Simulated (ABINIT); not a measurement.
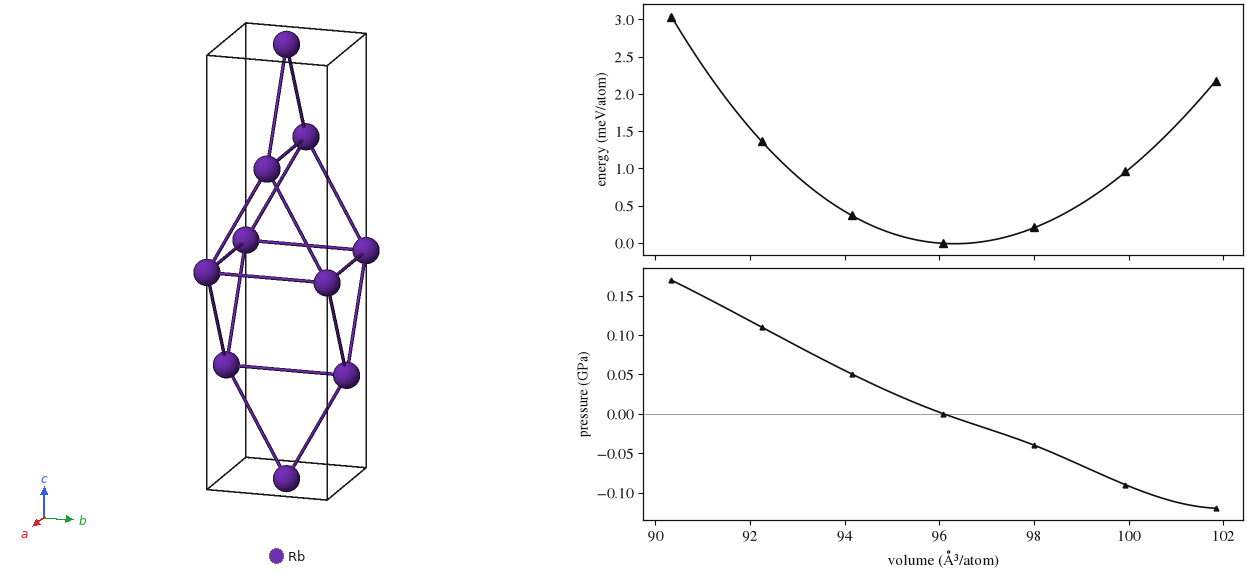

How it was computed, with ABINIT 10.8.3: plane-wave DFT, no spin polarisation; energies at scaled volumes of the given cell, shape and fractions fixed, counted from the fit's minimum, third-order Birch-Murnaghan fit. Level: PBE.

- k mesh: 8×8×8
- occupations: Fermi–Dirac
- smearing width: 0.05 eV
- potentials: JTH PAW PBE v2.0
- wave cutoff: 435.4 eV
- program settings: ecut fine grid 870.764 eV

Structure:
```
Rb
1.0
    -2.37899    2.37899    8.48867
     2.37899   -2.37899    8.48867
     2.37899    2.37899   -8.48867
Rb
2
Direct
  0.50000 0.50000 0.00000
  0.25000 0.75000 0.50000
```

Caption: Energy and pressure against volume for Rb, space group I4_1/amd (No. 141). The conventional cell is drawn beside the plot.

A third-order Birch–Murnaghan fit gives V0 = 96.32 Å³/atom, B0 = 2.4 GPa and B′ = 3.3. The energy is 3.03 meV/atom at volume 90.3 Å³/atom and 2.17 meV/atom at 101.8 Å³/atom; the lowest computed point is at volume 96.1 Å³/atom (0.00 meV/atom), in a single well. The pressure falls from 0.17 GPa at volume 90.3 Å³/atom to −0.12 GPa at 101.8 Å³/atom, and changes sign near 96.1 Å³/atom.

Keep in mind: pressures at fixed basis lie under the slope of the energies; shape and atomic fractions are frozen while scaling, which makes layered, chain and framework solids too stiff.

The PBE equation of state behind this (2 atoms in its input) took 27 min on one thread of Arm Neoverse V1. The command was `abinit run.abi > log 2>&1`. The host was shared with other jobs, which can slow a run.
